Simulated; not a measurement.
# Preparing Ga2O3 (C2/m) as a host crystal, part 2 of 2

Before any defect goes in: Ga2O3 (C2/m) at rest, and how it screens a charge.

Plane-wave PAW DFT, PBE; relaxation of the host's cell and atoms; PAW set soft_1 (the session's first sound run).

So far. Step 3 (Dielectric tensors of the host): The principal values of the electronic dielectric tensor are 4.21, 4.32 and 4.34. The principal values of the static dielectric tensor are 11.59, 12.04 and 13.74.

### Step 4. Defect free supercell relaxed in its symmetry

This step: plane-wave PAW DFT, PBE; relaxation of the defect-free supercell in its symmetry; PAW set soft_1.

System of this step: Ga2O3 (C2/m). The cell holds 120 atoms: 48 Ga and 72 O. Cell: a = 12.456 Å, b = 9.250 Å, c = 11.754 Å, α = 90.0°, β = 103.7°, γ = 90.0°.

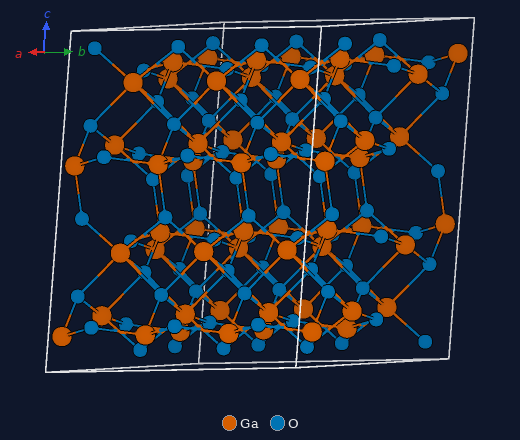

The cell of this step (gallium orange, oxygen blue). Some periodic images of atoms are drawn too.

Contents of pristine.symmetric/input.yaml:

```yaml
crystal:
  lattice:
    - [12.4559539913, 0.0, 0.013457319]
    - [0.0, 9.2496623056, 0.0]
    - [-2.7954349481, 0.0, 11.4171539369]
  atoms:
    - { symbol: Ga, position: [0.341509018, 0.0, 0.3429039456] }
    - { symbol: Ga, position: [0.841509018, 0.1666666667, 0.3429039456] }
    - { symbol: Ga, position: [0.158490982, 0.1666666667, 0.1570960544] }
    - { symbol: Ga, position: [0.658490982, 0.0, 0.1570960544] }
    - { symbol: Ga, position: [0.4100915468, 0.1666666667, 0.1026312589] }
    - { symbol: Ga, position: [0.9100915468, 0.0, 0.1026312589] }
    - { symbol: Ga, position: [0.0899084532, 0.0, 0.3973687411] }
    - { symbol: Ga, position: [0.5899084532, 0.1666666667, 0.3973687411] }
    - { symbol: O, position: [0.0039999993, 0.1666666667, 0.3716554367] }
    - { symbol: O, position: [0.5039999993, 0.0, 0.3716554367] }
    - { symbol: O, position: [0.4960000007, 0.0, 0.1283445633] }
    - { symbol: O, position: [0.9960000007, 0.1666666667, 0.1283445633] }
    - { symbol: O, position: [0.3263076162, 0.1666666667, 0.2178350778] }
    - { symbol: O, position: [0.8263076162, 0.0, 0.2178350778] }
    - { symbol: O, position: [0.1736923838, 0.0, 0.2821649222] }
    - { symbol: O, position: [0.6736923838, 0.1666666667, 0.2821649222] }
    - { symbol: O, position: [0.163495109, 0.0, 0.0545787378] }
    - { symbol: O, position: [0.663495109, 0.1666666667, 0.0545787378] }
    - { symbol: O, position: [0.336504891, 0.1666666667, 0.4454212622] }
    - { symbol: O, position: [0.836504891, 0.0, 0.4454212622] }
    - { symbol: Ga, position: [0.341509018, 0.0, 0.8429039456] }
    - { symbol: Ga, position: [0.841509018, 0.1666666667, 0.8429039456] }
    - { symbol: Ga, position: [0.158490982, 0.1666666667, 0.6570960544] }
    - { symbol: Ga, position: [0.658490982, 0.0, 0.6570960544] }
    - { symbol: Ga, position: [0.4100915468, 0.1666666667, 0.6026312589] }
    - { symbol: Ga, position: [0.9100915468, 0.0, 0.6026312589] }
    - { symbol: Ga, position: [0.0899084532, 0.0, 0.8973687411] }
    - { symbol: Ga, position: [0.5899084532, 0.1666666667, 0.8973687411] }
    - { symbol: O, position: [0.0039999993, 0.1666666667, 0.8716554367] }
    - { symbol: O, position: [0.5039999993, 0.0, 0.8716554367] }
[... 84 atom lines left out ...]
    - { symbol: O, position: [0.1736923838, 0.6666666667, 0.7821649222] }
    - { symbol: O, position: [0.6736923838, 0.8333333333, 0.7821649222] }
    - { symbol: O, position: [0.163495109, 0.6666666667, 0.5545787378] }
    - { symbol: O, position: [0.663495109, 0.8333333333, 0.5545787378] }
    - { symbol: O, position: [0.336504891, 0.8333333333, 0.9454212622] }
    - { symbol: O, position: [0.836504891, 0.6666666667, 0.9454212622] }
basis:
  ecutwfc: 420
  xc_grid: 2
hamiltonian:
  xc: pbe
  pseudopotentials: { kind: paw, paw: { folder: soft_1 } }
kpoints:
  mp_grid: { grid: [1, 1, 1] }
scf:
  occupations: { method: fermi_dirac, width: 0.01 }
  max_iter: 100
  lower_state_search: "off"
output:
  forces: true
relax:
  f_tol: 0.015
  max_steps: 60
  escape_saddle: false
checkpoint:
  write: "../pristine.symmetric.run"
  compress: false
  write_wavefunctions: false
  write_every: 100000
```

Run with:

```
$ dft run input.yaml --threads 32 --pin off --max-ram 84787MiB --backend cuda --events-out ev --progress --plain --runs-dir out --max-vram 78GiB
```

Numbers of over 12 decimals in the logs are rounded to 6 here.

Log:

```text
[...]
device memory: the entry about to start is reckoned to put 4.4 GiB on a device that reports 174.1 GiB free (of which the cap on the GPU budget leaves the run 78.0 GiB)
GPU FFT provider: cuFFT
GPU libraries: cuBLAS 13.8.1, cuFFT 12.4.0, cuSOLVER 12.3.2
GPU matrix products: emulated (plane waves: as basis.precision tells), large ones in fixed point in workspaces of 1.00 GiB
Crystal: 120 atoms, lattice volume = 1315.757 Å³
Basis set: ecut = 420 eV, 25765 PW (Γ), exchange–correlation on 180×128×160 points (8 copies of the dense FFT grid, shifted against one another)
Bands: 648, of which v1, the nominal top of the filled ones, is band 528 counted from 1 (527 counted from 0)
Symmetry: 48 space group operations
[...]
k-points: 1
[...]
GPU buffer pool allocated for 460800 grid points (all kernels)
GPU transforms: local potential and band sums: pruned to the plane-wave sphere, on 81×64×80
[...]
SCF iter   1: F=—  HF=-222509.642677 eV  |Δ(HF+E_count)|=         —  Δρ=1.19e-1  dr2=8.91e1  Hψ=2189
[...]
SCF iter   9: F=-222480.314394 eV  HF=-222480.314393 eV  |Δ(HF+E_count)|=   4.43e-5  Δρ=1.02e-5  dr2=1.44e-6  Hψ=2074
SCF 1 converged in 9 iterations: F = -222480.314394 eV  dr2 = 1.44e-6
[...]
relax step   1: F+E_penalty+E_count = -222480.31439392 eV  Δ(F+E_penalty+E_count) = +0.000e0 eV  max|allowed force component| = 2.654e-2 eV/Å  Δτ_max = 0.0000 Å  (9 SCF iters, dr2 threshold 5.63e-6 eV, accepted)
[...]
relax step   2: F+E_penalty+E_count = -222480.31618989 eV  Δ(F+E_penalty+E_count) = -1.796e-3 eV  max|allowed force component| = 1.757e-2 eV/Å  Δτ_max = 0.0026 Å  (6 SCF iters, accepted)
SCF iter   1: F=—  HF=-222480.313175 eV  |Δ(HF+E_count)|=         —  Δρ=4.02e-4  dr2=7.52e-4  Hψ=1316
[...]
SCF iter   6: F=-222480.317316 eV  HF=-222480.317316 eV  |Δ(HF+E_count)|=   4.00e-8  Δρ=1.68e-6  dr2=3.48e-8  Hψ=2119
SCF 3 converged in 6 iterations: F = -222480.317316 eV  dr2 = 3.48e-8
relax step   3: F+E_penalty+E_count = -222480.31731575 eV  Δ(F+E_penalty+E_count) = -1.126e-3 eV  max|allowed force component| = 7.004e-3 eV/Å  Δτ_max = 0.0032 Å  (6 SCF iters, accepted)
SCF converged after 6 iterations
Free energy (F): -222480.317316 eV
[...]
Internal energy: -222480.317316 eV  (E = F + TS)
E sigma→0 (E₀):  -222480.317316 eV
Fermi energy:    8.544296 eV
[...]
--- Forces (eV/Å), atoms counted from 1 ---
  atom   1  Ga    -0.00698214    -0.00000000     0.00503961
  atom   2  Ga    -0.00698214    -0.00000000     0.00503961
  atom   3  Ga     0.00698214     0.00000000    -0.00503961
  atom   4  Ga     0.00698214     0.00000000    -0.00503961
  atom   5  Ga     0.00213667     0.00000000    -0.00094437
  atom   6  Ga     0.00213667     0.00000000    -0.00094437
  [... 114 more lines of this table ...]
  max |Σ_I F_I| component: 3.56e-17 eV/Å
--- Relaxed structure (3 steps of the walk, 3 accepted, 0 SCFs on fresh bases) ---
  F+E_penalty+E_count = -222480.31731575 eV   max|allowed force component| = 7.004e-3 eV/Å
  atoms:
    - { symbol: Ga, position: [0.341594, 0, 0.342861] }
    - { symbol: Ga, position: [0.841594, 0.166667, 0.342861] }
    - { symbol: Ga, position: [0.158406, 0.166667, 0.157139] }
    - { symbol: Ga, position: [0.658406, 0, 0.157139] }
    - { symbol: Ga, position: [0.410161, 0.166667, 0.102622] }
    - { symbol: Ga, position: [0.910161, 0, 0.102622] }
  [... 114 more lines of this table ...]
```

The job ended after 2.5 s (1 × NVIDIA GB200 with 32 threads of Arm Neoverse V2, shared host; peak memory 1.2 GiB; 9 s of CPU time).

The steps of the relaxation:

```csv
step,energy less that of the first step (eV),largest force component (eV/Å)
1,0.0000,0.0265
2,-0.0018,0.0176
3,-0.0029,0.0070
```

Forces are held to the 48 operations that the run works with; a distortion that breaks them can't arise in this run.

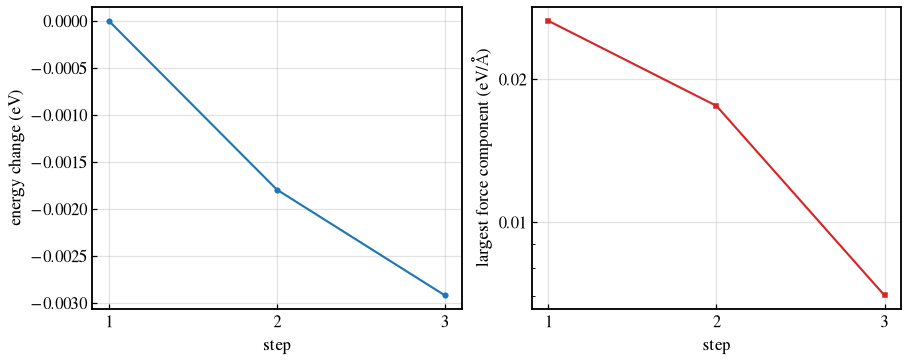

Energy and largest force along the relaxation.

### Step 5. Defect free supercell relaxed from displaced atoms

This step: plane-wave PAW DFT, PBE; relaxation of the defect-free supercell from random displacements, a test of the host's stability; PAW set soft_1.

pristine.rattled/input.yaml, as its differences from pristine.symmetric/input.yaml of step 4:

```diff
@@ -59,6 +59,6 @@
   f_tol: 0.015
-  max_steps: 60
-  escape_saddle: false
+  max_steps: 120
+  random_displacement: { amplitude: 0.06, seed: 9842 }
 checkpoint:
-  write: "../pristine.symmetric.run"
+  write: "../pristine.rattled.run"
   compress: false
```

Log:

```text
[...]
Crystal: 120 atoms, lattice volume = 1315.757 Å³
Basis set: ecut = 420 eV, 25765 PW (Γ), exchange–correlation on 180×128×160 points (8 copies of the dense FFT grid, shifted against one another)
Bands: 648, of which v1, the nominal top of the filled ones, is band 528 counted from 1 (527 counted from 0)
Symmetry: 1 space group operations
k-points: 1
[...]
SCF iter   1: F=—  HF=-222506.267435 eV  |Δ(HF+E_count)|=         —  Δρ=1.19e-1  dr2=8.99e1  Hψ=1964
[...]
SCF iter   2: F=—  HF=-222484.575139 eV  |Δ(HF+E_count)|=    2.17e1  Δρ=5.47e-2  dr2=2.14e1  Hψ=1207
[...]
SCF iter   9: F=-222476.773806 eV  HF=-222476.773805 eV  |Δ(HF+E_count)|=   4.26e-5  Δρ=1.20e-5  dr2=1.94e-6  Hψ=2021
SCF 1 converged in 9 iterations: F = -222476.773806 eV  dr2 = 1.94e-6
[...]
relax step   1: F+E_penalty+E_count = -222476.77380553 eV  Δ(F+E_penalty+E_count) = +0.000e0 eV  max|allowed force component| = 2.541e0 eV/Å  Δτ_max = 0.0000 Å  (9 SCF iters, dr2 threshold 5.63e-6 eV, accepted)
[...]
relax step   2: F+E_penalty+E_count = -222479.18767763 eV  Δ(F+E_penalty+E_count) = -2.414e0 eV  max|allowed force component| = 1.359e0 eV/Å  Δτ_max = 0.0680 Å  (6 SCF iters, dr2 threshold 1.00e-4 eV, accepted)
relax step   3: F+E_penalty+E_count = -222480.31562796 eV  Δ(F+E_penalty+E_count) = -1.128e0 eV  max|allowed force component| = 3.805e-2 eV/Å  Δτ_max = 0.0617 Å  (6 SCF iters, dr2 threshold 1.00e-4 eV, accepted)
relax step   4: F+E_penalty+E_count = -222480.31565451 eV  Δ(F+E_penalty+E_count) = -2.655e-5 eV  max|allowed force component| = 3.823e-2 eV/Å  Δτ_max = 0.0000 Å  (5 SCF iters, accepted)
[...]
SCF iter   1: F=—  HF=-222480.312583 eV  |Δ(HF+E_count)|=         —  Δρ=1.00e-3  dr2=4.33e-3  Hψ=1300
[...]
SCF iter   2: F=—  HF=-222480.311591 eV  |Δ(HF+E_count)|=   9.91e-4  Δρ=4.85e-4  dr2=1.02e-3  Hψ=986
[...]
SCF iter   7: F=-222480.317568 eV  HF=-222480.317568 eV  |Δ(HF+E_count)|=   1.37e-8  Δρ=1.26e-6  dr2=2.31e-8  Hψ=1708
SCF 5 converged in 7 iterations: F = -222480.317568 eV  dr2 = 2.31e-8
relax step   5: F+E_penalty+E_count = -222480.31756839 eV  Δ(F+E_penalty+E_count) = -1.914e-3 eV  max|allowed force component| = 1.861e-3 eV/Å  Δτ_max = 0.0064 Å  (7 SCF iters, accepted)
SCF converged after 7 iterations
Free energy (F): -222480.317568 eV
[...]
Internal energy: -222480.317568 eV  (E = F + TS)
E sigma→0 (E₀):  -222480.317568 eV
Fermi energy:    8.544393 eV
[...]
--- Forces (eV/Å), atoms counted from 1 ---
  atom   1  Ga    -0.00094399    -0.00067972    -0.00106903
  atom   2  Ga    -0.00013833    -0.00090937    -0.00080395
  atom   3  Ga     0.00017945    -0.00005581     0.00057138
  atom   4  Ga     0.00002618     0.00067134    -0.00092023
  atom   5  Ga    -0.00095259    -0.00146116    -0.00058087
  atom   6  Ga     0.00077359    -0.00036204    -0.00034623
  [... 114 more lines of this table ...]
  max |Σ_I F_I| component: 3.09e-5 eV/Å
--- Relaxed structure (5 steps of the walk, 5 accepted, 0 SCFs on fresh bases) ---
  F+E_penalty+E_count = -222480.31756839 eV   max|allowed force component| = 1.861e-3 eV/Å
  atoms:
    - { symbol: Ga, position: [0.341217, 0.000155, 0.342858] }
    - { symbol: Ga, position: [0.841221, 0.166819, 0.342862] }
    - { symbol: Ga, position: [0.158224, 0.166802, 0.156925] }
    - { symbol: Ga, position: [0.658219, 0.000103, 0.156965] }
    - { symbol: Ga, position: [0.409970, 0.166791, 0.102587] }
    - { symbol: Ga, position: [0.909959, 0.000144, 0.102598] }
  [... 114 more lines of this table ...]
```

Elapsed: 3.8 s, on 1 × NVIDIA GB200 with 32 threads; peak memory 1.2 GiB; 15 s of CPU time.

Relaxation path:

```csv
step,energy less that of the first step (eV),largest force component (eV/Å)
1,0.0000,2.5414
2,-2.4139,1.3593
3,-3.5418,0.0380
4,-3.5418,0.0382
5,-3.5438,0.0019
```

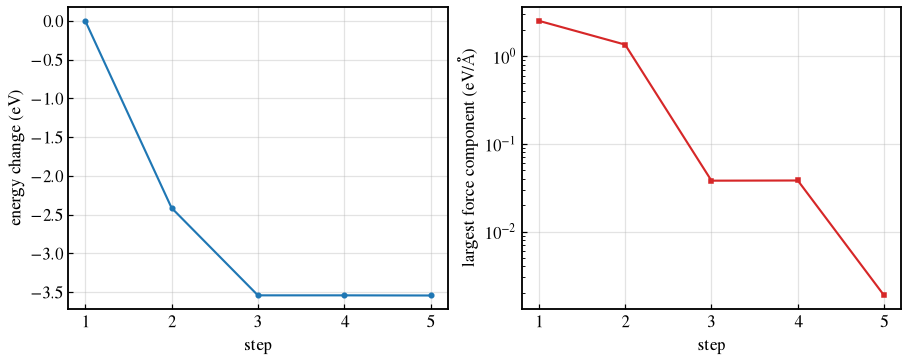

Energy and largest force along the relaxation.

The relaxation ends 30 meV an atom lower than the displaced start, with a largest force component of 0.0019 eV/Å.

### Step 6. Host on a dense mesh

This step: plane-wave PAW DFT, PBE; single point of the defect-free host, a test of the k-point sampling; PAW set soft_1.

System of this step: Ga2O3 (C2/m). Symmetry: C2/m, No. 12, monoclinic system. Conventional cell: a = 12.456 Å, b = 3.083 Å, c = 5.877 Å, α = 90.00°, β = 103.70°, γ = 90.00°. Ga has 6 O at 1.97 to 2.11 Å nearest. Nearest to Ga lie 4 O at 1.86 to 1.90 Å. Nearest to O lie 3 Ga at 1.86 to 1.97 Å. O has 4 Ga at 1.90 to 2.11 Å nearest. Nearest to O lie 3 Ga at 1.86 to 1.97 Å. Farther neighbours and most contacts between anions are not listed.

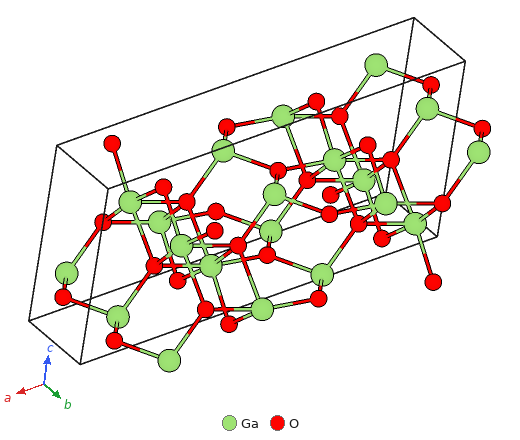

The cell of this step (gallium green, oxygen red). 1×2×1 conventional cells are drawn. Some periodic images of atoms are drawn too.

Contents of dense/input.yaml:

```yaml
crystal:
  lattice:
    - [6.2279769957, -1.5416103843, 0.0067286595]
    - [6.2279769957, 1.5416103843, 0.0067286595]
    - [-1.397717474, 0.0, 5.7085769685]
  atoms:
    - { symbol: Ga, position: [0.341509018, 0.341509018, 0.6858078912] }
    - { symbol: Ga, position: [0.658490982, 0.658490982, 0.3141921088] }
    - { symbol: Ga, position: [0.9100915468, 0.9100915468, 0.2052625178] }
    - { symbol: Ga, position: [0.0899084532, 0.0899084532, 0.7947374822] }
    - { symbol: O, position: [0.5039999993, 0.5039999993, 0.7433108734] }
    - { symbol: O, position: [0.4960000007, 0.4960000007, 0.2566891266] }
    - { symbol: O, position: [0.8263076162, 0.8263076162, 0.4356701557] }
    - { symbol: O, position: [0.1736923838, 0.1736923838, 0.5643298443] }
    - { symbol: O, position: [0.163495109, 0.163495109, 0.1091574757] }
    - { symbol: O, position: [0.836504891, 0.836504891, 0.8908425243] }
basis:
  ecutwfc: 420
  xc_grid: 2
hamiltonian:
  xc: pbe
  pseudopotentials: { kind: paw, paw: { folder: soft_1 } }
kpoints:
  mp_grid: { grid: [9, 9, 5] }
scf:
  occupations: { method: fermi_dirac, width: 0.01 }
  max_iter: 100
  lower_state_search: "off"
checkpoint:
  write: "../dense.run"
  compress: false
  write_wavefunctions: false
  write_every: 100000
```

Log:

```text
[...]
GPU FFT provider: cuFFT
GPU libraries: cuBLAS 13.8.1, cuFFT 12.4.0, cuSOLVER 12.3.2
[...]
Crystal: 10 atoms, lattice volume = 109.646 Å³
Basis set: ecut = 420 eV, 2141 PW (Γ), FFT grids on a1−a2, a2, a3, exchange–correlation on 48×90×80 points (8 copies of the dense FFT grid, shifted against one another)
Bands: 54, of which v1, the nominal top of the filled ones, is band 44 counted from 1 (43 counted from 0)
Symmetry: 4 space group operations
[...]
k-points: 115 of 405
[...]
GPU buffer pool allocated for 43200 grid points (all kernels)
[...]
SCF iter   1: F=—  HF=-18542.585668 eV  |Δ(HF+E_count)|=         —  Δρ=1.18e-1  dr2=7.31e0  Hψ=20386
[...]
SCF iter  10: F=-18540.168739 eV  HF=-18540.168739 eV  |Δ(HF+E_count)|=   6.09e-7  Δρ=7.47e-6  dr2=4.35e-8  Hψ=15256
SCF 1 converged in 10 iterations: F = -18540.168739 eV  dr2 = 4.35e-8
[...]
SCF converged after 10 iterations
Free energy (F): -18540.168739 eV
[...]
Internal energy: -18540.168739 eV  (E = F + TS)
E sigma→0 (E₀):  -18540.168739 eV
Fermi energy:    8.540052 eV
[...]
```

Elapsed: 1.9 s, on 1 × NVIDIA GB200 with 32 threads; peak memory 1 GiB; 4.4 s of CPU time.

### Step 7. Defect free supercell at the zone centre

System of this step: Ga2O3 (C2/m). The cell holds 120 atoms: 48 Ga and 72 O. Its edges and angles: a = 12.456 Å, b = 9.250 Å, c = 11.754 Å, α = 90.0°, β = 103.7°, γ = 90.0°.

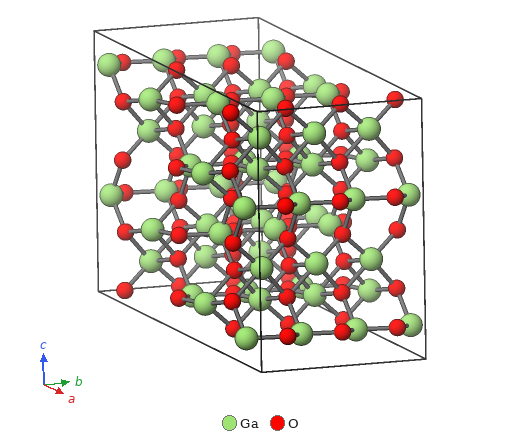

The cell of this step (gallium green, oxygen red). Some periodic images of atoms are drawn too.

pristine.sampling_gamma/input.yaml, as its differences from pristine.rattled/input.yaml of step 5:

```diff
@@ -55,10 +55,4 @@
   lower_state_search: "off"
-output:
-  forces: true
-relax:
-  f_tol: 0.015
-  max_steps: 120
-  random_displacement: { amplitude: 0.06, seed: 9842 }
 checkpoint:
-  write: "../pristine.rattled.run"
+  write: "../pristine.sampling_gamma.run"
   compress: false
```

Log:

```text
[...]
GPU FFT provider: cuFFT
GPU libraries: cuBLAS 13.8.1, cuFFT 12.4.0, cuSOLVER 12.3.2
[...]
Crystal: 120 atoms, lattice volume = 1315.757 Å³
Basis set: ecut = 420 eV, 25765 PW (Γ), exchange–correlation on 180×128×160 points (8 copies of the dense FFT grid, shifted against one another)
Bands: 648, of which v1, the nominal top of the filled ones, is band 528 counted from 1 (527 counted from 0)
Symmetry: 48 space group operations
[...]
k-points: 1
[...]
GPU buffer pool allocated for 460800 grid points (all kernels)
[...]
SCF iter   1: F=—  HF=-222509.642678 eV  |Δ(HF+E_count)|=         —  Δρ=1.19e-1  dr2=8.91e1  Hψ=2189
[...]
SCF iter  10: F=-222480.314394 eV  HF=-222480.314394 eV  |Δ(HF+E_count)|=   1.55e-6  Δρ=2.45e-6  dr2=7.59e-8  Hψ=1680
SCF 1 converged in 10 iterations: F = -222480.314394 eV  dr2 = 7.59e-8
[...]
SCF converged after 10 iterations
Free energy (F): -222480.314394 eV
[...]
Internal energy: -222480.314394 eV  (E = F + TS)
E sigma→0 (E₀):  -222480.314394 eV
Fermi energy:    8.543143 eV
[...]
```

It took 1.4 s on 1 × NVIDIA GB200 with 32 threads; peak memory 1.2 GiB; 3.6 s of CPU time.

### Step 8. Defect free supercell at the quarter point

The supercell is run at one point off the zone centre, to see how far that sampling misses the dense mesh.

pristine.sampling_quarter/input.yaml, as its differences from pristine.sampling_gamma/input.yaml of step 7:

```diff
@@ -50,3 +50,3 @@
 kpoints:
-  mp_grid: { grid: [1, 1, 1] }
+  mp_grid: { grid: [1, 1, 1], shift: [0.25, 0.25, 0.25] }
 scf:
@@ -56,3 +56,3 @@
 checkpoint:
-  write: "../pristine.sampling_gamma.run"
+  write: "../pristine.sampling_quarter.run"
   compress: false
```

Log:

```text
[...]
GPU FFT provider: cuFFT
GPU libraries: cuBLAS 13.8.1, cuFFT 12.4.0, cuSOLVER 12.3.2
[...]
Crystal: 120 atoms, lattice volume = 1315.757 Å³
Basis set: ecut = 420 eV, 25765 PW (Γ), exchange–correlation on 180×128×160 points (8 copies of the dense FFT grid, shifted against one another)
Bands: 648, of which v1, the nominal top of the filled ones, is band 528 counted from 1 (527 counted from 0)
Symmetry: 24 space group operations
k-points: 1
[...]
GPU buffer pool allocated for 460800 grid points (all kernels)
[...]
SCF iter   1: F=—  HF=-222511.044668 eV  |Δ(HF+E_count)|=         —  Δρ=1.18e-1  dr2=8.77e1  Hψ=1988
[...]
SCF iter  10: F=-222482.053140 eV  HF=-222482.053140 eV  |Δ(HF+E_count)|=   1.42e-6  Δρ=1.93e-6  dr2=4.93e-8  Hψ=1676
SCF 1 converged in 10 iterations: F = -222482.053140 eV  dr2 = 4.93e-8
[...]
SCF converged after 10 iterations
Free energy (F): -222482.053140 eV
[...]
Internal energy: -222482.053140 eV  (E = F + TS)
E sigma→0 (E₀):  -222482.053140 eV
Fermi energy:    8.969368 eV
[...]
```

Elapsed: 1.5 s, on 1 × NVIDIA GB200 with 32 threads; peak memory 1.4 GiB.

### Step 9. Summary of results

* primitive cell vectors, lengths: 6.416, 6.416, 5.877 Å
* electronic dielectric constant: principal values (4.21, 4.32, 4.34)
* static dielectric constant: principal values (11.59, 12.04, 13.74)
* gap on the k-mesh of the response run (PBEsol): 1.93 eV
* supercell relaxed in its symmetry less the displaced and relaxed one: 0.000 eV
* energy an atom at the zone centre alone less that on the dense mesh: 0.014 eV
* energy an atom at one point at (¼, ¼, ¼) less that on the dense mesh: 0.000 eV

**Reading.** Step 4: First to last step the energy falls by 0.003 eV; the largest move, 0.006 Å, is that of O37 and 23 other atoms alike. Step 5: The energy fell by 3.544 eV from the randomly displaced start; against the sites as typed, O59 ends farthest off, by 0.01 Å, once the mean shift is taken out. The displaced cell ends within 0.01 eV of the symmetric one relaxed in its symmetry, so no lower structure shows in this supercell. The k-mesh can miss the band edges, so this gap is an upper bound at this level. All at zero temperature.

[Logs are printed without paths, hosts, clocks, repeated set-up lines and the standing remarks that a program may print on its own settings, such as how far it seeks lower states.]

[Hosts, paths, dates, database ids (printed as entryN), source tags and the programs' standing remarks are cut or masked in the printed files.]

[Runs of the host that timed out are not shown.]

[For some hosts the program warned that the k-mesh of the response run may be too coarse for force constants and the static dielectric constant; such warnings are not always shown.]

[The program warned that the k-mesh of a response run behind this text may be too coarse: force constants, and the static dielectric constant and all else formed from them, are not shown converged.]
